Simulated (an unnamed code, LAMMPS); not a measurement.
# Amorphous 32Ga2O3-68GeO2 (mol %) (69 atoms) under strain: runs compared

Aim: relax amorphous 32Ga2O3-68GeO2 (mol %) (69 atoms), then change its volume and shape to read moduli from the stress.

Computed with the unnamed code: Kohn-Sham DFT, PBE, PAW (set soft_1), plane waves.

## (1) The cell as built

The cell holds 69 atoms: 12 Ga, 13 Ge and 44 O. Its edges and angles: a = 9.971 Å, b = 9.971 Å, c = 9.971 Å, α = 90.0°, β = 90.0°, γ = 90.0°. 69 atoms (12 Fe, 13 Ge, 44 O) placed at random at 3.95 g/cm³, melted at 5000 K for 10 ps at fixed volume with the Morse and Coulomb pair potential with partial charges (Pedone, Malavasi, Menziani, Cormack and Segre, J. Phys. Chem. B 110, 11780 (2006)). Quenched from 5000 K to 300 K at 20 K/ps and fixed volume, held 5 ps, then minimised at fixed cell. Then Fe was replaced by Ga and the cell scaled by 1.006 (the potential has no terms for the new elements, so the cell is a start for a DFT relaxation).

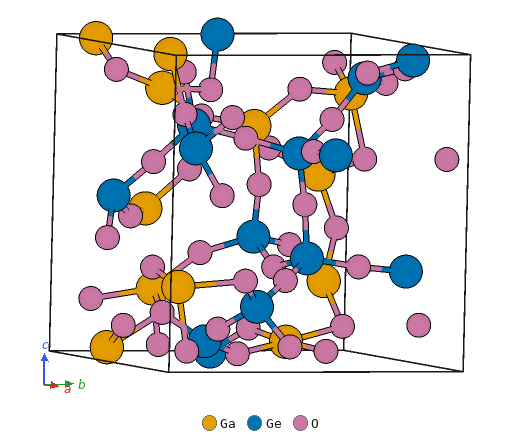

The cell as built. Bonds to atoms that aren't drawn are left out. Some periodic images of atoms are drawn too.

What the set-up can't give: The quench rate of 20 K/ps far exceeds what a furnace or splat quench reaches, so expect more defects and frozen-in strain than in a real sample. The starting topology of bonds comes from the classical model, and needn't be the one that DFT or experiment would give. The Brillouin zone is sampled at Γ only.

## (2) The reference run

The reference is a single point at the end of the relaxation.

Every strained cell starts from the geometry of this run, and its atoms are relaxed with the cell held.

Its input, with most atom lines left out:

```yaml
crystal:
  lattice:
    - [9.01443, 0.04056, -0.04108]
    - [0.04056, 10.21089, -0.00163]
    - [-0.04108, -0.00163, 9.89482]
  atoms:
    - { symbol: Ga, position: [0.89975, 0.01899, 0.22717] }
    - { symbol: Ga, position: [0.23755, 0.91297, 0.80368] }
    - { symbol: Ga, position: [0.02392, 0.90184, 0.53633] }
    - { symbol: Ga, position: [0.36041, 0.62203, 0.11735] }
    - { symbol: Ga, position: [0.03204, 0.3336, 0.45944] }
    - { symbol: Ga, position: [0.17566, 0.29649, 0.85413] }
    - { symbol: Ga, position: [0.32078, 0.56165, 0.75222] }
    [... atom lines 8 to 69 left out ...]
kpoints:
  mp_grid: { grid: [1, 1, 1] }
hamiltonian:
  xc: pbe
  pseudopotentials: { kind: paw, paw: { folder: soft_1 } }
scf:
  occupations: { method: fixed }
output:
  forces: true
  stress: true
  populations: true
  dos:
    method: { smearing: { sigma: 0.15 } }
    de: 0.1
    projected: { site_lists: { Ga: [Ga], Ge: [Ge], O: [O] } }
  eigenvalues: true
  write_density: true
  write_potential: true
  volumetric_format: npy
  elf: true
```

| Item | Value |
| --- | --- |
| free energy per atom | -1828.9510 eV/atom |
| r.m.s. force component | 0.00614 eV/Å |
| pressure | -0.01789 GPa |

Filled and empty levels are parted by 1.76 eV (at Γ alone); a semilocal functional tends to put such gaps too low. In a disordered cell it changes from sample to sample, and tail or defect levels can set it.

## (3) The runs

Each row is one run, on 4 threads of Arm Neoverse V1, shared host. The free energy is the program's total, comparable only between runs with the same functional, potentials and atoms.

```tsv
run	atoms	outcome	ionic steps, all passes	free energy (eV)	time	host memory (GiB)
Single point at the start	69	converged	-	-126189.050	14 s	1.3
Cell and atoms relaxed	69	converged	35	-126197.618	7.3 min	1.3
Single point at the relaxed geometry	69	converged	-	-126197.618	21 s	1.3
Volume -3 %	69	converged	11	-126197.525	2.1 min	1.3
Volume +3 %	69	converged	9	-126197.441	1.9 min	1.3
Volume -6 %	69	converged	11	-126197.077	2.1 min	1.3
Volume +6 %	69	converged	9	-126196.910	1.9 min	1.4
Volume -10 %	69	converged	12	-126195.811	2.2 min	1.2
Stretched by 1 % along x	69	converged	5	-126197.576	63 s	1.3
Compressed by 1 % along x	69	converged	5	-126197.578	64 s	1.3
Sheared by 2 % in xy	69	converged	5	-126197.570	62 s	1.3
```

In some runs the program notes that the SCF threshold is loose for the stress.

## (4) Pressure against volume

Atoms are relaxed at each volume, in the scaled cell.

```tsv
volume change (%)	volume (Å³/atom)	energy change (meV/atom)	pressure (GPa)	largest move on relaxing (Å)	bonds	gap (eV)
-10	11.879	26.19	7.50	0.60	119	1.91
-6	12.407	7.85	3.77	0.53	116	1.90
-3	12.803	1.36	1.74	0.46	114	1.88
+0	13.199	0.00	-0.02	-	112	1.76
+3	13.595	2.57	-2.12	0.13	112	1.60
+6	13.991	10.26	-4.09	0.21	112	1.46
```

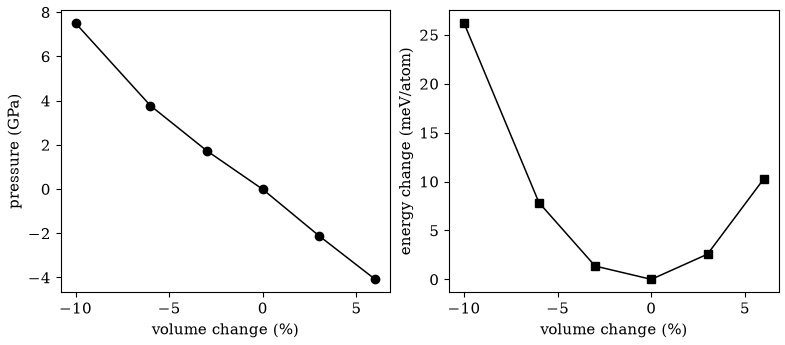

Pressure and energy against volume.

## (5) Uniaxial strain and shear

Stress (GPa, compression positive) less that of the relaxed cell, atoms relaxed:

```tsv
strain	xx	yy	zz	xy	energy change (meV/atom)
stretched by 1 % along x	-1.398	-0.625	-0.470	0.044	0.61
compressed by 1 % along x	1.416	0.449	0.365	-0.069	0.58
sheared by 2 % in xy	0.113	-0.169	0.027	-0.794	0.70
```

## (6) Findings

The bulk modulus, from the slope of pressure against ln V over the three points nearest the relaxed volume, is 64.1 GPa; between neighbouring points the slope runs 86, 65, 58, 71 and 69 GPa from the smallest volume up, without a steady fall, so no pressure derivative is given. The count of bonds runs from 112 to 119 over the series, so at some points contacts cross the cutoffs. At -10 % and -6 % some atom moved by over 0.5 Å on relaxing, so those points may sit in another local minimum. The curvature of the energy over the same three points gives 53.1 GPa instead, so stress and energy disagree and the modulus is uncertain by that much. The gap goes from 1.91 eV at the smallest volume to 1.46 eV at the largest, -2.9 eV per unit of ln V by a straight line, on the run's k-points. In the Cartesian axes of the cell, finite differences give C11 = 141, C12 = 53.7, C13 = 41.8 and C66 = 39.7 GPa (the shear of 2 % is the engineering strain, εxy = 0.01). The mean of C11, C12 and C13, which equals the bulk modulus in a cubic or isotropic solid, is 78.7 GPa: it lies 23 % over the bulk modulus from the volumes. For an isotropic solid C66 would equal (C11 − C12)/2 = 43.5 GPa; so small a sample needn't be isotropic, and C66 rests on one shear. With the bulk modulus and C66 as K and G, Young's modulus would be about 99 GPa and Poisson's ratio 0.24.

**Limits.** Strains are finite and relaxations stop at the force tolerance of the input, which can leave moduli too stiff; they are those of a static cell at zero temperature. Volumes are changed with the cell's shape held, so in an anisotropic solid the modulus lies over the one under free hydrostatic load. The program notes that the SCF threshold of the relaxations is loose for the stress. The cell edges changed by -10, +2 and -1 % with the Γ point alone; in so small a cell a change of shape can follow the discrete levels, so shape, energy gain and any gap at the end may be artefacts of the sampling.

The DFT runs together took 21 min of wall time.

[Logs are printed without paths, hosts, clocks, repeated set-up lines and the standing remarks that a program may print on its own settings, such as how far it seeks lower states.]

[Hosts, paths, dates, database ids (printed as entryN), source tags and the programs' standing remarks are cut or masked in the printed files.]
